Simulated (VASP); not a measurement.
**MnF2: cell size against the level of theory**

Aim: relax MnF2 at several levels and hold each cell against experiment. The levels: PBE, LDA, r2SCAN and PBE + D3(BJ). The start is a cell from a database of measured crystal structures.

Main program and level: VASP 6.6.1; PBE, spin-polarised from a ferromagnetic start; plane waves and PAW (Mn_pv, F), in the first sound run; inputs show where later runs differ.

**What experiment says.**

“SENJU: a new time-of-flight single-crystal neutron diffractometer at J-PARC” (2016, pmc:4762571) quotes from earlier work for MnF2, tetragonal rutile type (bulk crystal): lattice constant a (a = b, quoted cell parameter) 4.874 Å [literature cell parameter quoted as background; measurement temperature not stated].

## 1. Set-up

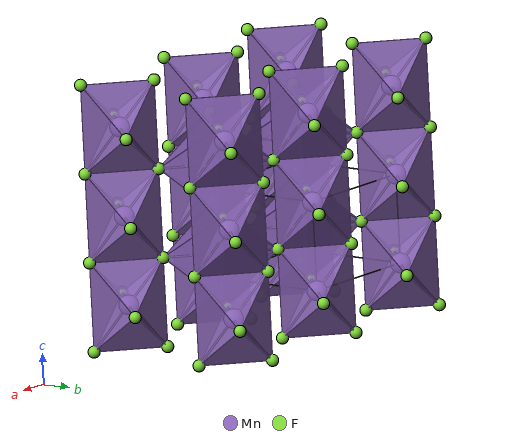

Start, viewed slightly off an axis; manganese light purple, fluorine green. 2×1×2 cells are drawn. Some periodic images of atoms are drawn too.

Structure file:

```xyz
6
Lattice="4.8509 0.0000 0.0000 0.0000 4.8509 0.0000 0.0000 0.0000 3.3043" Properties=species:S:1:pos:R:3 pbc="T T T"
Mn    0.0000    0.0000    0.0000
Mn    2.4255    2.4255    1.6522
F     1.4776    1.4776    0.0000
F     0.9479    3.9030    1.6522
F     3.3733    3.3733    0.0000
F     3.9030    0.9479    1.6522
```

## 2. Relaxation with PBE

The start need not lie at this functional's minimum. ISIF = 3 frees volume, shape and positions, and EDIFFG sets the threshold on forces and stress at which the search stops. PBE, the usual starting point, adds the gradient of the density.

File INCAR:

```
SYSTEM = MnF2
PREC = Accurate
ENCUT = 560
EDIFF = 1E-06
NELM = 100
ISMEAR = -1
SIGMA = 0.05
LREAL = .FALSE.
ALGO = Normal
GGA = PE
NBANDS = 41
ISPIN = 2
MAGMOM = 4 4 0 0 0 0
LASPH = .TRUE.
LMAXMIX = 4
LORBIT = 11
LWAVE = .FALSE.
LCHARG = .FALSE.
KPAR = 2
IBRION = 2
NSW = 60
ISIF = 3
EDIFFG = -0.01
```

File POSCAR:

```
MnF2
1.0
    4.8509000000      0.0000000000      0.0000000000
    0.0000000000      4.8509000000      0.0000000000
    0.0000000000      0.0000000000      3.3043000000
Mn F
2 4
Direct
    0.0000000000      0.0000000000      0.0000000000
    0.5000000000      0.5000000000      0.5000000000
    0.3046000000      0.3046000000      0.0000000000
    0.1954000000      0.8046000000      0.5000000000
    0.6954000000      0.6954000000      0.0000000000
    0.8046000000      0.1954000000      0.5000000000
```

File KPOINTS:

```
Automatic mesh
0
Gamma
6 6 8
0 0 0
```

PAW data sets: Mn_pv and F (PBE family, release 64).

Command:

```sh
mpirun -np 2 vasp_std
```

Output:

```text
[banner, memory and clock lines left out]
running    2 mpi-ranks, on    1 nodes
 distrk:  each k-point on    1 cores,    2 groups
 distr:  one band on    1 cores,    1 groups

 POSCAR found type information on POSCAR MnF
 POSCAR found :  2 types and       6 ions
 LDA part: xc-table for (Slater+PW92), standard interpolation
 POSCAR, INCAR and KPOINTS ok, starting setup
 FFT: planning ... GRIDC
 FFT: planning ... GRID_SOFT
 FFT: planning ... GRID
 WAVECAR not read
 entering main loop
       N       E                     dE             d eps       ncg     rms          rms(c)
DAV:   1     0.701072817312E+03    0.70107E+03   -0.30996E+04  8248   0.158E+03
DAV:   2     0.220511747852E+02   -0.67902E+03   -0.63178E+03  8510   0.468E+02
DAV:   3    -0.415838409298E+02   -0.63635E+02   -0.62726E+02  9450   0.155E+02
DAV:   4    -0.426539909872E+02   -0.10702E+01   -0.10684E+01  8668   0.216E+01
DAV:   5    -0.426659320747E+02   -0.11941E-01   -0.11940E-01  9330   0.230E+00    0.223E+01
DAV:   6    -0.392211104234E+02    0.34448E+01   -0.15216E+01  9579   0.308E+01    0.170E+01
DAV:   7    -0.392784585577E+02   -0.57348E-01   -0.13402E+00  8386   0.910E+00    0.113E+01
DAV:   8    -0.392431848201E+02    0.35274E-01   -0.13058E-01  8998   0.292E+00    0.570E+00
DAV:   9    -0.392759221813E+02   -0.32737E-01   -0.30528E-02  8622   0.162E+00    0.836E-01
DAV:  10    -0.392762549096E+02   -0.33273E-03   -0.78606E-03  9033   0.558E-01    0.147E-01
DAV:  11    -0.392766989342E+02   -0.44402E-03   -0.42467E-04  8528   0.130E-01    0.892E-02
DAV:  12    -0.392769301363E+02   -0.23120E-03   -0.98946E-05  8382   0.644E-02    0.327E-02
DAV:  13    -0.392769669788E+02   -0.36843E-04   -0.19403E-05  8779   0.328E-02    0.129E-02
DAV:  14    -0.392769681939E+02   -0.12151E-05   -0.20068E-06  7366   0.829E-03    0.738E-03
DAV:  15    -0.392769685034E+02   -0.30950E-06   -0.84426E-07  5613   0.570E-03
   1 F= -.39276969E+02 E0= -.39276968E+02  d E =-.392770E+02  mag=    10.0000
 curvature:   0.00 expect dE= 0.000E+00 dE for cont linesearch  0.000E+00
 trial: gam= 0.00000 g(F)=  0.401E-04 g(S)=  0.138E+00 ort = 0.000E+00 (trialstep = 0.100E+01)
 search vector abs. value=  0.138E+00
 bond charge predicted
       N       E                     dE             d eps       ncg     rms          rms(c)
DAV:   1    -0.414591539932E+02   -0.21822E+01   -0.39286E+01  9106   0.522E+01    0.133E+01
DAV:   2    -0.394183043623E+02    0.20408E+01   -0.49234E+00  9128   0.153E+01    0.868E+00
DAV:   3    -0.393730676391E+02    0.45237E-01   -0.37672E-01  8652   0.534E+00    0.284E+00
DAV:   4    -0.393435404555E+02    0.29527E-01   -0.48925E-02  9070   0.148E+00    0.201E+00
DAV:   5    -0.393334040033E+02    0.10136E-01   -0.10555E-02  8458   0.893E-01    0.709E-01
DAV:   6    -0.393331709372E+02    0.23307E-03   -0.14697E-03  9450   0.444E-01    0.744E-02
DAV:   7    -0.393331876826E+02   -0.16745E-04   -0.30557E-04  9224   0.109E-01    0.319E-02
DAV:   8    -0.393331985937E+02   -0.10911E-04   -0.18912E-05  8906   0.307E-02    0.168E-02
DAV:   9    -0.393332039504E+02   -0.53567E-05   -0.30035E-06  8102   0.126E-02    0.479E-03
DAV:  10    -0.393332042131E+02   -0.26272E-06   -0.23919E-07  5067   0.452E-03
   2 F= -.39333204E+02 E0= -.39333204E+02  d E =-.562357E-01  mag=    10.0000
[...]
3 F= -.39334690E+02 E0= -.39334690E+02  d E =-.577216E-01  mag=    10.0000
[...]
4 F= -.39334663E+02 E0= -.39334663E+02  d E =-.576950E-01  mag=    10.0000
[...]
5 F= -.39335462E+02 E0= -.39335462E+02  d E =-.798371E-03  mag=    10.0000
 trial-energy change:   -0.000798  1 .order   -0.000812   -0.000943   -0.000680
 step:   3.4804(harm=  3.4804)  dis= 0.00408  next Energy=   -39.336358 (dE=-0.169E-02)
 bond charge predicted
       N       E                     dE             d eps       ncg     rms          rms(c)
DAV:   1    -0.393480835457E+02   -0.12622E-01   -0.13191E+00  8236   0.711E+00    0.976E-01
DAV:   2    -0.393399179418E+02    0.81656E-02   -0.34348E-02  8902   0.126E+00    0.603E-01
DAV:   3    -0.393372556965E+02    0.26622E-02   -0.23379E-03  9304   0.386E-01    0.323E-01
DAV:   4    -0.393363240983E+02    0.93160E-03   -0.10723E-03  9800   0.211E-01    0.105E-01
DAV:   5    -0.393362965454E+02    0.27553E-04   -0.18998E-04  8691   0.947E-02    0.572E-02
DAV:   6    -0.393362980018E+02   -0.14564E-05   -0.15152E-05  8440   0.292E-02    0.320E-02
DAV:   7    -0.393362991155E+02   -0.11137E-05   -0.18914E-06  7377   0.106E-02    0.117E-02
DAV:   8    -0.393362997036E+02   -0.58807E-06   -0.51396E-07  5400   0.661E-03
   6 F= -.39336300E+02 E0= -.39336300E+02  d E =-.163620E-02  mag=    10.0000
 curvature:  -1.72 expect dE=-0.148E-03 dE for cont linesearch -0.128E-05
 trial: gam= 0.06744 g(F)=  0.113E-04 g(S)=  0.748E-04 ort =-0.268E-04 (trialstep = 0.147E+01)
 search vector abs. value=  0.868E-04
 reached required accuracy - stopping structural energy minimisation
```

Elapsed: 8.7 min, on 2 MPI ranks of Intel Xeon Platinum 8259CL at 2.50GHz (Skylake/Cascade Lake), shared host; peak memory 0.79 GiB; 16 min of CPU time.

Lines that name or quote the potential files are left out of all logs, and their timing lines are given in words.

OUTCAR, selected parts (step 2):

```text
ion  position               nearest neighbor table
   1  0.000  0.000  0.000-   3 2.09   5 2.09   4 2.13   6 2.13   4 2.13   6 2.13
   2  0.500  0.500  0.500-   4 2.09   6 2.09   5 2.13   3 2.13   3 2.13   5 2.13
   3  0.305  0.305  0.000-   1 2.09   2 2.13   2 2.13
   4  0.195  0.805  0.500-   2 2.09   1 2.13   1 2.13
   5  0.695  0.695  0.000-   1 2.09   2 2.13   2 2.13
   6  0.805  0.195  0.500-   2 2.09   1 2.13   1 2.13

  LATTYP: Found a simple tetragonal cell.
 ALAT       =     4.8509000000
 C/A-ratio  =     0.6811725659

 Subroutine GETGRP returns: Found 16 space group operations
 (whereof  8 operations were pure point group operations)

The static configuration has the point symmetry D_2h.
 The point group associated with its full space group is D_4h.

 Found     50 irreducible k-points:

   k-points           NKPTS =     50   k-points in BZ     NKDIM =     50   number of bands    NBANDS=     41

   dimension x,y,z NGX =    40 NGY =   40 NGZ =   28
   dimension x,y,z NGXF=    80 NGYF=   80 NGZF=   56

   ENCUT  =  560.0 eV  41.16 Ry    6.42 a.u.   9.36  9.36  6.38*2*pi/ulx,y,z

   NELECT =      54.0000    total number of electrons

 k-points in reciprocal lattice and weights: Automatic mesh
   0.00000000  0.00000000  0.00000000       0.003
   0.16666667  0.00000000  0.00000000       0.014
   0.33333333  0.00000000  0.00000000       0.014
   0.50000000  0.00000000  0.00000000       0.007
   0.16666667  0.16666667  0.00000000       0.014
   0.33333333  0.16666667  0.00000000       0.028
   0.50000000  0.16666667  0.00000000       0.014
   0.33333333  0.33333333  0.00000000       0.014
   0.50000000  0.33333333  0.00000000       0.014
[...]
0.50000000  0.33333333  0.50000000       0.014
   0.50000000  0.50000000  0.50000000       0.003

 average (electrostatic) potential at core
       1 -71.4401       2 -71.4401       3 -77.3366       4 -77.3366       5 -77.3366
       6 -77.3366

 E-fermi :   3.4872

 spin component 1
 k-point     1 :       0.0000    0.0000    0.0000
  band No.  band energies     occupation
    ...
     28       1.1522      1.00000
     29       1.3778      1.00000
     30       2.3479      1.00000
     31       2.3479      1.00000
     32       2.8568      1.00000
     33       4.0635      0.00001
     34       9.4319      0.00000
     35       9.4319      0.00000
     36      10.4547      0.00000
     37      12.4463      0.00000
    ...

 k-point     2 :       0.1667    0.0000    0.0000
  band No.  band energies     occupation
    ...
     28       1.2657      1.00000
     29       1.3328      1.00000
     30       2.3189      1.00000
     31       2.3246      1.00000
     32       2.7657      1.00000
     33       4.3871      0.00000
     34       8.7313      0.00000
     35       9.6152      0.00000
     36      10.7966      0.00000
     37      12.8171      0.00000
    ...

 k-point     3 :       0.3333    0.0000    0.0000
  band No.  band energies     occupation
    ...
     28       1.1970      1.00000
     29       1.6206      1.00000
     30       2.2612      1.00000
     31       2.2719      1.00000
     32       2.4901      1.00000
     33       5.2327      0.00000
     34       7.5724      0.00000
     35      10.1080      0.00000
     36      10.9563      0.00000
     37      12.7412      0.00000
    ...

 k-point     4 :       0.5000    0.0000    0.0000
  band No.  band energies     occupation
    ...
     28       1.0182      1.00000
     29       2.0766      1.00000
     30       2.0766      1.00000
     31       2.2374      1.00000
     32       2.2374      1.00000
     33       6.3571      0.00000
     34       6.3571      0.00000
     35      10.6889      0.00000
     36      10.6889      0.00000
     37      12.5528      0.00000
    ...

 k-point     5 :       0.1667    0.1667    0.0000
  band No.  band energies     occupation
    ...
     28       1.2922      1.00000
     29       1.3463      1.00000
     30       2.2666      1.00000
     31       2.3473      1.00000
     32       2.6656      1.00000
     33       4.7043      0.00000
     34       8.7184      0.00000
     35       9.1415      0.00000
     36      11.0545      0.00000
     37      12.8346      0.00000
    ...

 k-point     6 :       0.3333    0.1667    0.0000
  band No.  band energies     occupation
    ...
     28       1.1843      1.00000
     29       1.6057      1.00000
     30       2.2369      1.00000
     31       2.3211      1.00000
     32       2.3841      1.00000
     33       5.5171      0.00000
     34       7.7469      0.00000
     35       9.4726      0.00000
     36      10.7892      0.00000
     37      12.7634      0.00000
    ...

  Total        0.0538094      0.0538094      0.0592308     -0.0000000      0.0000000      0.0000000
  in kB        1.0545957      1.0545957      1.1608477     -0.0000000      0.0000000      0.0000000
  external PRESSURE =       1.0900130 kB  Pullay stress =       0.0000000 kB

  energy-cutoff  :      560.00
  volume of cell :       81.75
      direct lattice vectors                 reciprocal lattice vectors
     4.947367553  0.000000000  0.000000000     0.202127695  0.000000000  0.000000000
    -0.000000000  4.947367553  0.000000000    -0.000000000  0.202127695  0.000000000
     0.000000000  0.000000000  3.339905832     0.000000000  0.000000000  0.299409639

 POSITION                                       TOTAL-FORCE (eV/Angst)
 -----------------------------------------------------------------------------------
      0.00000      0.00000      0.00000        -0.000000      0.000000      0.000000
      2.47368      2.47368      1.66995        -0.000000      0.000000      0.000000
      1.51064      1.51064      0.00000        -0.005410     -0.005410      0.000000
      0.96305      3.98432      1.66995         0.005410     -0.005410      0.000000
      3.43673      3.43673      0.00000         0.005410      0.005410      0.000000
      3.98432      0.96305      1.66995        -0.005410      0.005410      0.000000
 -----------------------------------------------------------------------------------
    total drift:                                0.000000     -0.000000     -0.000000

  FREE ENERGIE OF THE ION-ELECTRON SYSTEM (eV)
  ---------------------------------------------------
  free  energy   TOTEN  =       -39.3362997036 eV

  energy  without entropy=      -39.3362996551  energy(sigma->0) =      -39.33629968

 reached required accuracy - stopping structural energy minimisation

 total charge
# of ion       s       p       d       tot
------------------------------------------
    1        0.157   6.134   4.933  11.224
    2        0.157   6.134   4.933  11.224
    3        1.732   4.359   0.000   6.092
    4        1.732   4.359   0.000   6.092
    5        1.732   4.359   0.000   6.092
    6        1.732   4.359   0.000   6.092
--------------------------------------------------
tot          7.244  29.705   9.866  46.815

 magnetization (x)
# of ion       s       p       d       tot
------------------------------------------
    1        0.024   0.020   4.551   4.596
    2        0.024   0.020   4.551   4.596
    3        0.008   0.078   0.000   0.086
    4        0.008   0.078   0.000   0.086
    5        0.008   0.078   0.000   0.086
    6        0.008   0.078   0.000   0.086
--------------------------------------------------
tot          0.081   0.351   9.103   9.535

[... 6 further parts left out ...]
```

The magnetic state follows from one typed start and may not be the lowest. Experiment finds antiferromagnetic order in this phase (below 68 K, arxiv:0910.3137), so this ferromagnetic run describes another state. The gap is read on the k-mesh alone, so it is an upper bound where the band edges lie off the mesh. The run keeps the 16 symmetry operations of its start, so it cannot find a distortion of lower symmetry.

Relaxation path:

| step | energy less that of the first step (eV) | largest force (eV/Å) | pressure (GPa) | volume (Å³) |
| --- | --- | --- | --- | --- |
| 1 | 0.0000 | 0.0144 | 4.93 | 77.75 |
| 2 | -0.0562 | 0.0420 | -0.70 | 82.32 |
| 3 | -0.0577 | 0.0350 | -0.01 | 81.65 |
| 4 | -0.0577 | 0.0341 | 0.12 | 81.58 |
| 5 | -0.0585 | 0.0225 | 0.10 | 81.62 |
| 6 | -0.0593 | 0.0077 | 0.11 | 81.75 |

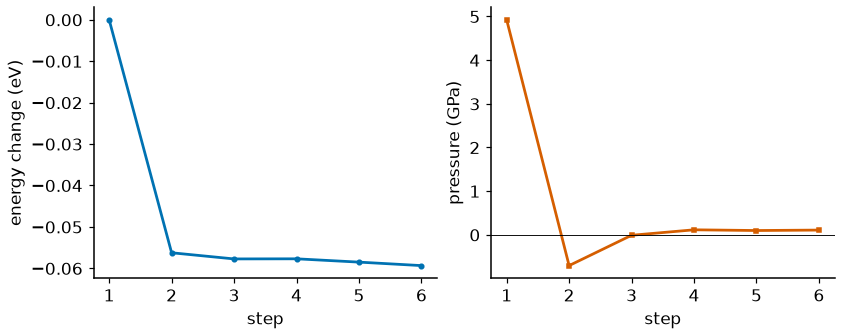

Energy and pressure along the relaxation.

| conventional cell, symmetrised | before | after | change |
| --- | --- | --- | --- |
| a (Å) | 4.851 | 4.947 | +2.0 % |
| b (Å) | 4.851 | 4.947 | +2.0 % |
| c (Å) | 3.304 | 3.340 | +1.1 % |
| volume (Å³/atom) | 12.96 | 13.62 | +5.1 % |

Final coordinates:

```
Mn F
1.0
     4.94737    0.00000    0.00000
     0.00000    4.94737    0.00000
     0.00000    0.00000    3.33991
Mn F
2 4
Direct
  0.00000 0.00000 0.00000
  0.50000 0.50000 0.50000
  0.30534 0.30534 0.00000
  0.19466 0.80534 0.50000
  0.69466 0.69466 0.00000
  0.80534 0.19466 0.50000
```

Numbers from this step:

```yaml
electrons: 54
bands: 41
irreducible_k_points: 50
symmetry_operations: 16
free_energy_toten: -39.34 eV
fermi_energy: 3.487 eV
pressure: 0.1090 GPa
moment_of_the_cell_from_the_last_line_of_the_log: 10 μB
metallic: no
valence_top_at_k: 0, 0, 0
conduction_bottom_at_k: 0, 0, 0
least_direct_gap_at_k: 0, 0, 0
scf_cycles_over_all_ionic_steps: 52
gap_on_the_k_mesh: 1.207 eV
least_direct_gap_on_the_k_mesh: 1.207 eV
```

Spin moment in the PAW sphere by atom:

```
atom  spin moment in the PAW sphere (μB)
 Mn1                                4.60
 Mn2                                4.60
  F3                                0.09
  F4                                0.09
  F5                                0.09
  F6                                0.09
```

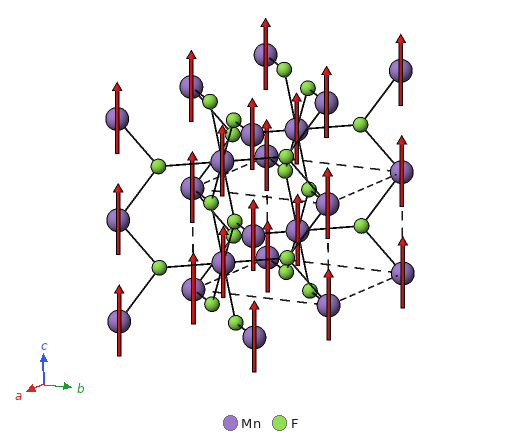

Spin moment in the PAW sphere as arrows, the longest 4.60 μB. Up and down stand for the sign. Arrows give size and sign along the axis of quantisation, drawn up and down the page. 2×1×2 cells are drawn. Some periodic images of atoms are drawn too.

It ends with a largest force of 0.008 eV/Å and a pressure of 0.11 GPa. The volume lies +5.1 % from that of the database's start. The conventional cell has a = 4.947 and c = 3.340 Å.

[end of part 1 of 3]

[Lines on the potential files, build, host, timing and source positions are cut from VASP's logs without a mark.]

[Logs are printed without paths, hosts, clocks, repeated set-up lines and the standing remarks that a program may print on its own settings, such as how far it seeks lower states.]

[Hosts, paths, dates, database ids (printed as entryN), source tags and the programs' standing remarks are cut or masked in the printed files.]

[A measured line is paired with the nearest computed mode of its activity, which favours agreement.]

[In band tables of VASP the shares of atoms and orbitals are scaled to a sum of 1 inside the atoms' spheres.]
